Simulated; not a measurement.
# 1T-CdBr₂ stack of four layers: projected density of states

1T-CdBr₂ stack of four layers, with a = 3.916 Å in the plane. Computed with PBEsol (a plane-wave cutoff of 420 eV and 12 × 12 × 1 k-points). The curves are smoothed (Gaussian, σ = 0.1 eV). Zero is the top of the valence band. Much of the empty weight without a curve is what the projection leaves unassigned; the run counts them as Cd 5p, though other empty shells have a part in them.

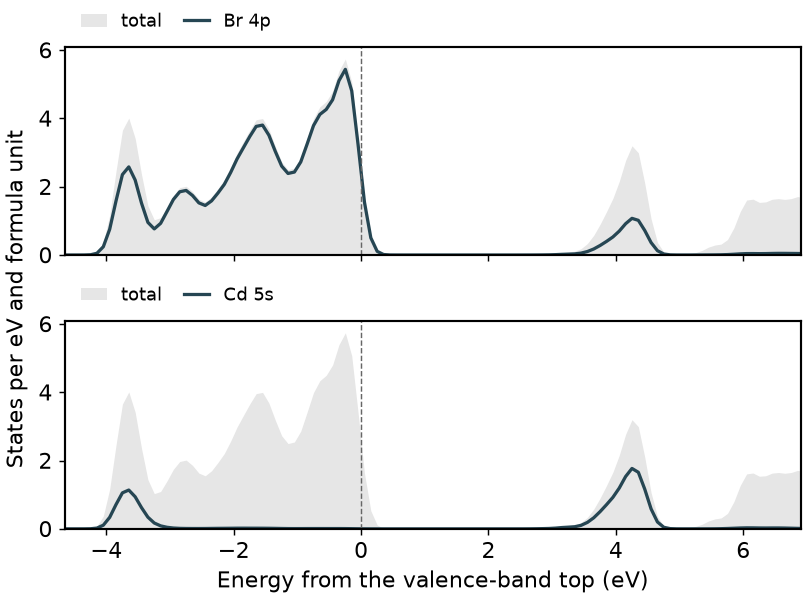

The uppermost 1 eV of the filled states is almost purely Br 4p (95 %). A gap of 2.9 eV follows; the lowest empty states (up to 1.5 eV above the edge) are a mix of Cd 5s (56 %) and Br 4p (33 %). The tallest filled peak in the plot stands near −0.2 eV and is nearly all Br 4p (95 %).

PBEsol as a rule gives too small a gap.

The run (SCF, states at listed k-points and DOS, PBEsol, CdBr2, 12 atoms, k-mesh 12×12×1, cutoff 420 eV) took 45 s on 8 threads of Arm Neoverse V2, shared host.
